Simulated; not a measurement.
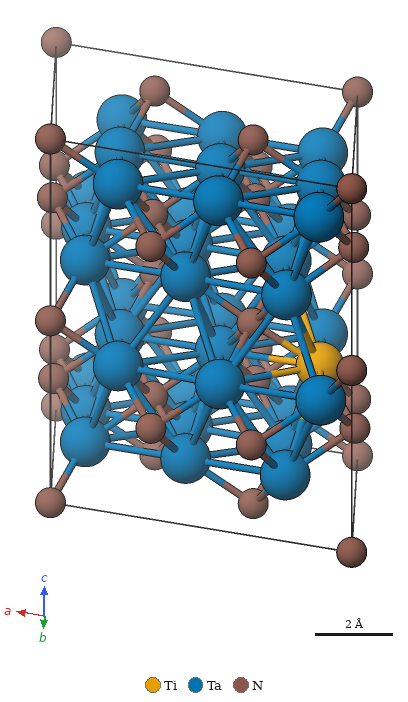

Figure 1. The structure as given in the input (ball-and-stick view of the cell of the calculation, seen at an oblique angle). An atom can appear more than once, as a periodic image. Near neighbours in the periodic cell (some may lie outside the picture): Ti has 3 N at 2.12 to 2.20 Å and 12 Ta at 2.95 to 3.14 Å; Ta has 3 N at 2.13 to 2.18 Å and 12 Ta at 2.96 to 3.13 Å; Ta has 3 N at 2.11 to 2.22 Å, 11 Ta at 2.95 to 3.13 Å and 1 Ti at 2.95 to 3.14 Å; N has 5 Ta at 2.11 to 2.22 Å and 1 Ti at 2.12 to 2.20 Å; N has 6 Ta at 2.11 to 2.20 Å.

## Geometry relaxation of Ta$_{35}$TiN$_{18}$ (part 1 of 4)

Ta$_{35}$TiN$_{18}$ (defect cell, 54 atoms in the cell), computed with DFT PBE, scalar-relativistic, plane waves, PAW, spin-polarised.

The structure derives from a Materials Project entry.

## The input
```yaml
crystal:
  lattice:
    - [7.944858, 4.586966, 0.0]
    - [-7.944858, 4.586966, 0.0]
    - [0.0, 0.0, 9.878365]
  atoms:
    - { symbol: Ti, position: [0.1139954936, 0.558904881, 0.380302619], spin: 0.5 }
    - { symbol: Ta, position: [0.110908, 0.555454, 0.876809] }
    - { symbol: Ta, position: [0.444241, 0.222121, 0.376809] }
    - { symbol: Ta, position: [0.444241, 0.222121, 0.876809] }
    - { symbol: Ta, position: [0.777574, 0.888787, 0.376809] }
    - { symbol: Ta, position: [0.777574, 0.888787, 0.876809] }
    - { symbol: Ta, position: [0.1113751778, 0.2291950556, 0.3808318164] }
    - { symbol: Ta, position: [0.111213, 0.222426, 0.876809] }
    - { symbol: Ta, position: [0.4390955766, 0.8886384278, 0.3730726821] }
    - { symbol: Ta, position: [0.444546, 0.889092, 0.876809] }
    - { symbol: Ta, position: [0.777451769, 0.5611518921, 0.3764755317] }
    - { symbol: Ta, position: [0.777879, 0.555759, 0.876809] }
    - { symbol: Ta, position: [0.1048622915, 0.8875761846, 0.3741964899] }
    - { symbol: Ta, position: [0.111213, 0.888787, 0.876809] }
    - { symbol: Ta, position: [0.4457170055, 0.5570967946, 0.376306722] }
    - { symbol: Ta, position: [0.444546, 0.555454, 0.876809] }
    - { symbol: Ta, position: [0.7740823455, 0.2239152253, 0.3727158678] }
    - { symbol: Ta, position: [0.777879, 0.222121, 0.876809] }
    - { symbol: Ta, position: [0.222426, 0.111213, 0.123191] }
    - { symbol: Ta, position: [0.222426, 0.111213, 0.623191] }
    - { symbol: Ta, position: [0.555759, 0.777879, 0.123191] }
    - { symbol: Ta, position: [0.555759, 0.777879, 0.623191] }
    - { symbol: Ta, position: [0.8925855701, 0.4533045238, 0.1232133243] }
    - { symbol: Ta, position: [0.8913463385, 0.4424463813, 0.6236017929] }
    - { symbol: Ta, position: [0.2257037624, 0.4465161401, 0.1189154493] }
    - { symbol: Ta, position: [0.228064953, 0.4464285394, 0.6235291806] }
    - { symbol: Ta, position: [0.555454, 0.110908, 0.123191] }
    - { symbol: Ta, position: [0.555454, 0.110908, 0.623191] }
    - { symbol: Ta, position: [0.888787, 0.777574, 0.123191] }
    - { symbol: Ta, position: [0.888787, 0.777574, 0.623191] }
    - { symbol: Ta, position: [0.2253021711, 0.7832816644, 0.1243808916] }
    - { symbol: Ta, position: [0.2206681031, 0.7808902521, 0.6194677888] }
    - { symbol: Ta, position: [0.555454, 0.444546, 0.123191] }
    - { symbol: Ta, position: [0.555454, 0.444546, 0.623191] }
    - { symbol: Ta, position: [0.888787, 0.111213, 0.123191] }
    - { symbol: Ta, position: [0.888787, 0.111213, 0.623191] }
    - { symbol: "N", position: [-0.0006193349, 0.3393456932, 0.2453271609], spin: 0.5 }
    - { symbol: "N", position: [0.0, 0.333333, 0.75] }
    - { symbol: "N", position: [0.333333, 0.0, 0.25] }
    - { symbol: "N", position: [0.333333, 0.0, 0.75] }
    - { symbol: "N", position: [0.666667, 0.666667, 0.25] }
    - { symbol: "N", position: [0.666667, 0.666667, 0.75] }
    - { symbol: "N", position: [-0.0039832545, 0.6649598988, 0.2528238969], spin: 0.5 }
    - { symbol: "N", position: [0.0, 0.666667, 0.75] }
    - { symbol: "N", position: [0.333333, 0.333333, 0.25] }
    - { symbol: "N", position: [0.333333, 0.333333, 0.75] }
    - { symbol: "N", position: [0.666667, 0.0, 0.25] }
    - { symbol: "N", position: [0.666667, 0.0, 0.75] }
    - { symbol: "N", position: [0.0, 0.0, 0.0] }
    - { symbol: "N", position: [0.0, 0.0, 0.5] }
    - { symbol: "N", position: [0.333333, 0.666667, 0.0] }
    - { symbol: "N", position: [0.3372986471, 0.6712989156, 0.4977465946], spin: 0.5 }
    - { symbol: "N", position: [0.666667, 0.333333, 0.0] }
    - { symbol: "N", position: [0.666667, 0.333333, 0.5] }
magnetization:
  spin_polarized: true
basis:
  ecutwfc: 420
  fft_grid_basis: typed
kpoints:
  mp_grid: { grid: [3, 3, 1] }
hamiltonian:
  xc: pbe
  pseudopotentials: { kind: paw }
scf:
  occupations: { method: gaussian, width: 0.05 }
output:
  forces: true
  stress: false
  eigenvalues: false
  bader: false
  write_density: false
  volumetric_format: npy
  populations: true
relax:
  adjacent_minimum: "off"
  max_steps: 30
  f_tol: 0.05
```

Command:
```bash
dft run input.yaml --threads 8 --pin off --max-ram 16384MiB --backend cpu --events-out ev --progress --plain --runs-dir out
```

## Output
```
settings of this run that can trade accuracy for cost: output.eigenvalues: false. Do not mix this run's numbers with those of runs without the same settings; the input reference describes each key
Engine: dft, x86_64-unknown-linux-gnu
Pseudopotentials: kind: paw
Pseudopotential: Ti, paw, valence charge 12, recommended cutoff 420 eV (normal), Ti.paw
Pseudopotential: Ta, paw, valence charge 13, recommended cutoff 420 eV (normal), Ta.paw
Pseudopotential: N, paw, valence charge 5, recommended cutoff 420 eV (normal), N.paw
Functional definition: PBE
  parameter kappa = 0.804
  parameter beta = 0.06672455060314922
  exchange = pbe_x(kappa = kappa, mu = beta*pi^2/3)
  correlation = pbe_c(beta = beta)
Crystal: 54 atoms, lattice volume = 719.990 Å³
Basis set: ecut = 420 eV, 14121 PW (Γ), exchange–correlation on 128×128×144 points (8 copies of the dense FFT grid, shifted against one another)
Bands: 336, of which v1, the nominal top of the filled ones, is band 279 counted from 1 (278 counted from 0)
Symmetry: 1 space group operations
Space group: P1 (ITA 1), of the structure as read, at distance tolerance 9.0e-5 Å
Magnetic group: BNS 1.1 (UNI 1), of the structure as read, at distance tolerance 9.0e-5 Å
k-points: 5 of 9 (time reversal used)
Non-local potential: Ti, projectors of the file, l = 0: 3, l = 1: 2, l = 2: 3, l = 3: 1
Non-local potential: Ta, projectors of the file, l = 0: 3, l = 1: 2, l = 2: 2, l = 3: 1
Non-local potential: N, projectors of the file, l = 0: 2, l = 1: 2, l = 2: 1
PAW form: soft (Blöchl's): semilocal exchange-correlation on the pseudo side does not see the compensation charge
PAW one-centre angular grid: Ti, 590 points (default); XC on 64 Gauss nodes
PAW one-centre angular grid: Ta, 590 points (default); XC on 64 Gauss nodes
PAW one-centre angular grid: N, 110 points (default); XC on 64 Gauss nodes
Initial density: superposition of atomic densities (chi_scale 0.1, normalization cell, long waves kept (reshape's long-wave potential 0.05 eV rms))
Starting moments: Σ|m| = 2 μB on 4 of 54 sites
Initial wavefunctions: pseudopotential atomic-orbital guess
Functional: x = pbe(κ = 0.804, μ = 0.2195149727645171), c = pbe(β = 0.06672455060314922)
SCF iter   1: F=—  HF=-357085.861605 eV  |F-HF|=—  |Δ(HF+E_count)|=         —  Δρ=2.68e-2 (↑2.68e-2 ↓2.25e-2)  dr2=2.53e1  dr2_m=2.91e-1  M=0.475 μB ∫|m|=0.733 μB  β_m=0.30  ethr=3.10e-3  ⟨swp⟩=5.4  Hψ=12637  notcnv=0  defer=123
Mixer restart at iter 1: flushing history
preconditioner: auto → Kerker (q_TF=auto, 2.614 Å⁻¹)  [metal: Δε(μ)=0.012 eV  Ē_g=7.871 eV  σ=0.050 eV  W_gap=0.14  n_scr=212 (ndim 8)  ℏωp=22.7 eV  f_vac=0.000  D(μ)=33.89/eV (n_scr^D=302)]
spin=Collinear: Kerker preconditioning applied to the charge; magnetization (m = ρ↑ − ρ↓) channel mixes plain (no charge-response kernel on spin).
SCF iter   2: F=—  HF=-357085.793229 eV  |F-HF|=—  |Δ(HF+E_count)|=   6.84e-2  Δρ=1.93e-2 (↑1.93e-2 ↓1.75e-2)  dr2=1.38e1  dr2_m=1.74e-1  M=0.401 μB ∫|m|=0.625 μB  β_m=0.65  ethr=3.10e-3  ⟨swp⟩=2.0  Hψ=3958  notcnv=0  defer=379
SCF iter   3: F=—  HF=-357090.289251 eV  |F-HF|=—  |Δ(HF+E_count)|=    4.50e0  Δρ=4.53e-3 (↑4.12e-3 ↓4.53e-3)  dr2=1.24e0  dr2_m=6.10e-3  M=0.178 μB ∫|m|=0.308 μB  β_m=0.75  ethr=2.48e-3  ⟨swp⟩=2.8  Hψ=4209  notcnv=0  defer=458
SCF iter   4: F=—  HF=-357090.055964 eV  |F-HF|=—  |Δ(HF+E_count)|=   2.33e-1  Δρ=1.64e-3 (↑1.64e-3 ↓1.51e-3)  dr2=1.35e-1  dr2_m=7.57e-4  M=0.104 μB ∫|m|=0.195 μB  β_m=0.85  ethr=2.22e-4  ⟨swp⟩=3.2  Hψ=4925  notcnv=0  defer=452
SCF iter   5: F=—  HF=-357090.070010 eV  |F-HF|=—  |Δ(HF+E_count)|=         —  Δρ=8.94e-4 (↑8.94e-4 ↓6.86e-4)  dr2=1.97e-2  dr2_m=9.07e-4  M=0.036 μB ∫|m|=0.085 μB  β_m=0.85  ethr=2.42e-5  ⟨swp⟩=2.0  Hψ=5918  notcnv=0  defer=452
SCF iter   6: F=—  HF=-357090.075313 eV  |F-HF|=—  |Δ(HF+E_count)|=   5.30e-3  Δρ=3.57e-4 (↑3.57e-4 ↓2.61e-4)  dr2=5.08e-3  dr2_m=1.43e-4  M=0.018 μB ∫|m|=0.045 μB  β_m=0.92  ethr=3.53e-6  ⟨swp⟩=2.0  Hψ=5802  notcnv=0  defer=452
SCF iter   7: F=—  HF=-357090.075061 eV  |F-HF|=—  |Δ(HF+E_count)|=   2.52e-4  Δρ=1.64e-4 (↑1.19e-4 ↓1.64e-4)  dr2=6.75e-4  dr2_m=2.55e-5  M=0.009 μB ∫|m|=0.022 μB  β_m=0.92  ethr=9.11e-7  ⟨swp⟩=2.0  Hψ=4695  notcnv=0  defer=452
SCF iter   8: F=—  HF=-357090.075189 eV  |F-HF|=—  |Δ(HF+E_count)|=   1.29e-4  Δρ=6.22e-5 (↑3.86e-5 ↓6.22e-5)  dr2=1.59e-4  dr2_m=2.74e-6  M=0.004 μB ∫|m|=0.010 μB  β_m=0.96  ethr=1.21e-7  ⟨swp⟩=2.0  Hψ=5802  notcnv=0  defer=452
SCF iter   9: F=—  HF=-357090.075189 eV  |F-HF|=—  |Δ(HF+E_count)|=   5.52e-7  Δρ=2.28e-5 (↑2.28e-5 ↓2.03e-5)  dr2=1.40e-5  dr2_m=5.74e-7  M=0.002 μB ∫|m|=0.006 μB  β_m=0.98  ethr=2.86e-8  ⟨swp⟩=2.0  Hψ=5280  notcnv=0  defer=452
SCF iter  10: F=-357090.075189 eV  HF=-357090.075191 eV  |F-HF|=2.16e-6  |Δ(HF+E_count)|=   2.74e-6  Δρ=9.20e-6 (↑9.20e-6 ↓8.25e-6)  dr2=2.59e-6  dr2_m=6.36e-8  M=0.001 μB ∫|m|=0.003 μB  ethr=2.51e-9  ⟨swp⟩=1.0  Hψ=9202  notcnv=0
WARN: the starting moments were not kept: the SCF closed with an absolute magnetisation of 2.7e-3 μB, where they sum to 2 μB in size (4 sites). That is at most 0.1 of that sum. Measured as dr2_m measures the in/out step, that magnetisation stands 9.6e-8 eV from none, at or under the dr2_threshold of 6.3e-5 eV: it is no larger than a step whose dr2_m would equal this threshold. The system may hold no moment; this SCF shows only that its start led to no more than that. To try another start: raise the starting moments (crystal.atoms[].spin, magnetization.per_species, magnetization.initial_magnetization, or on a non-collinear deck that types none of these the spinor_matrix: blocks that start its atoms; where the total moment is fixed, keep their sum and leave initial_magnetization as it is; typed ones take the place of any that the run laid by itself, positive ones on a crystal's lanthanoids without a Hubbard term where scf.initial_density.shell_occupations: [] is typed) or, if the notice of its spin-set hold's release reads "site moments contracting" or "site moments show no strong build", lengthen the hold (scf.mixing.spin_hold: { on: { confirm: 4 } }). Each may lead to a state that holds a moment. A second SCF, from the converged charge density, with the starting moments and any scf.initial_density.shell_occupations laid on it anew, would have followed, and was not run: the deck does not ask for one (magnetization.retry_lost_moments is false, the default). To let it run, set magnetization.retry_lost_moments: true and run the deck again, where that key's refused combinations let it; where memory then withholds it, that run's warning says so.
SCF 1 converged in 10 iterations: F = -357090.075189 eV  dr2 = 2.59e-6
  greatest PAW one-centre occupation: 0.999 electrons in one spin orbital (limit 2), on the Ta atom at site 8 (counted from 0), in its partial waves of l = 0
relax step   1: F+E_penalty+E_count = -357090.07518932 eV  Δ(F+E_penalty+E_count) = +0.000e0 eV  max|allowed force component| = 9.633e-1 eV/Å  Δτ_max = 0.0000 Å  (10 SCF iters, dr2 threshold 6.25e-5 eV, accepted)
Initial density: handed on by an earlier stage of this run
Starting moments: Σ|m| = 2 μB on 4 of 54 sites; this step starts from the density that it was given
Initial wavefunctions: those handed on with the density
iter 1 solved again at ethr=5.14e-4 eV; its pass at ethr=3.10e-3 eV (dr2=2.86e0 eV) is discarded
SCF iter   1: F=—  HF=-357090.498034 eV  |F-HF|=—  |Δ(HF+E_count)|=         —  Δρ=5.69e-3 (↑5.69e-3 ↓5.61e-3)  dr2=2.90e0  dr2_m=6.25e-3  M=-0.000 μB ∫|m|=0.033 μB  β_m=0.30  ethr=5.14e-4  ⟨swp⟩=2.3  Hψ=10284  notcnv=0  defer=447
preconditioner: auto → Kerker (q_TF=auto, 2.614 Å⁻¹)  [metal: Δε(μ)=0.024 eV  Ē_g=7.912 eV  σ=0.050 eV  W_gap=0.25  n_scr=212 (ndim 8)  ℏωp=22.7 eV  f_vac=0.000  D(μ)=26.03/eV (n_scr^D=212)]
spin=Collinear: Kerker preconditioning applied to the charge; magnetization (m = ρ↑ − ρ↓) channel mixes plain (no charge-response kernel on spin).
SCF iter   2: F=—  HF=-357090.315641 eV  |F-HF|=—  |Δ(HF+E_count)|=   1.82e-1  Δρ=4.12e-3 (↑4.12e-3 ↓4.06e-3)  dr2=1.52e0  dr2_m=3.42e-3  M=-0.000 μB ∫|m|=0.025 μB  β_m=0.65  ethr=5.14e-4  ⟨swp⟩=1.0  Hψ=3360  notcnv=0  defer=452
SCF iter   3: F=—  HF=-357090.060410 eV  |F-HF|=—  |Δ(HF+E_count)|=   2.55e-1  Δρ=8.48e-4 (↑8.48e-4 ↓8.47e-4)  dr2=7.00e-2  dr2_m=2.37e-5  M=-0.000 μB ∫|m|=0.003 μB  β_m=0.75  ethr=2.72e-4  ⟨swp⟩=2.6  Hψ=4170  notcnv=0  defer=464
SCF iter   4: F=—  HF=-357090.044918 eV  |F-HF|=—  |Δ(HF+E_count)|=   1.55e-2  Δρ=2.96e-4 (↑2.96e-4 ↓2.93e-4)  dr2=4.29e-3  dr2_m=1.09e-5  M=-0.000 μB ∫|m|=0.002 μB  β_m=0.81  ethr=1.26e-5  ⟨swp⟩=2.0  Hψ=4358  notcnv=0  defer=464
SCF iter   5: F=—  HF=-357090.044424 eV  |F-HF|=—  |Δ(HF+E_count)|=   4.94e-4  Δρ=1.31e-4 (↑1.31e-4 ↓1.31e-4)  dr2=1.11e-3  dr2_m=1.50e-6  M=-0.000 μB ∫|m|=0.001 μB  β_m=0.89  ethr=7.70e-7  ⟨swp⟩=2.0  Hψ=4710  notcnv=0  defer=464
SCF iter   6: F=—  HF=-357090.044167 eV  |F-HF|=—  |Δ(HF+E_count)|=   2.57e-4  Δρ=4.87e-5 (↑4.83e-5 ↓4.87e-5)  dr2=1.27e-4  dr2_m=2.25e-8  M=0.000 μB ∫|m|=0.000 μB  β_m=0.90  ethr=1.98e-7  ⟨swp⟩=2.0  Hψ=4700  notcnv=0  defer=464
SCF iter   7: F=—  HF=-357090.044281 eV  |F-HF|=—  |Δ(HF+E_count)|=   1.14e-4  Δρ=2.80e-5 (↑2.80e-5 ↓2.78e-5)  dr2=4.55e-5  dr2_m=6.80e-9  M=0.000 μB ∫|m|=0.000 μB  β_m=0.95  ethr=2.27e-8  ⟨swp⟩=2.0  Hψ=5800  notcnv=0  defer=464
SCF iter   8: F=—  HF=-357090.044346 eV  |F-HF|=—  |Δ(HF+E_count)|=   6.56e-5  Δρ=2.05e-5 (↑2.05e-5 ↓2.01e-5)  dr2=4.67e-5  dr2_m=6.69e-10  M=0.000 μB ∫|m|=0.000 μB  β_m=0.97  ethr=8.17e-9  ⟨swp⟩=2.0  Hψ=5808  notcnv=0  defer=464
SCF iter   9: F=-357090.044336 eV  HF=-357090.044358 eV  |F-HF|=2.25e-5  |Δ(HF+E_count)|=   1.21e-5  Δρ=1.54e-5 (↑1.54e-5 ↓1.52e-5)  dr2=2.43e-5  dr2_m=2.16e-10  M=0.000 μB ∫|m|=0.000 μB  ethr=8.17e-9  ⟨swp⟩=2.0  Hψ=9337  notcnv=0
the starting moments were not kept: the SCF closed with an absolute magnetisation of 2.8e-5 μB, where they sum to 2 μB in size (4 sites). That is at most 0.1 of that sum. Measured as dr2_m measures the in/out step, that magnetisation stands 5.8e-11 eV from none, at or under the dr2_threshold of 5.8e-5 eV: it is no larger than a step whose dr2_m would equal this threshold.
SCF 2 converged in 9 iterations: F = -357090.044336 eV  dr2 = 2.43e-5
  greatest PAW one-centre occupation: 0.999 electrons in one spin orbital (limit 2), on the Ta atom at site 6 (counted from 0), in its partial waves of l = 0
relax step   2: F+E_penalty+E_count = -357090.04433593 eV  Δ(F+E_penalty+E_count) = +3.085e-2 eV  max|allowed force component| = 9.676e-1 eV/Å  Δτ_max = 0.1722 Å  (9 SCF iters, dr2 threshold 5.80e-5 eV, rejected (line search))
```

Run time: the run behind this (54 atoms in its input) needed 99 s (wall time) on 8 threads of AMD EPYC 9R45 (Zen 5), with a peak memory of 8.2 GiB. The host was shared, and the program was a development build.
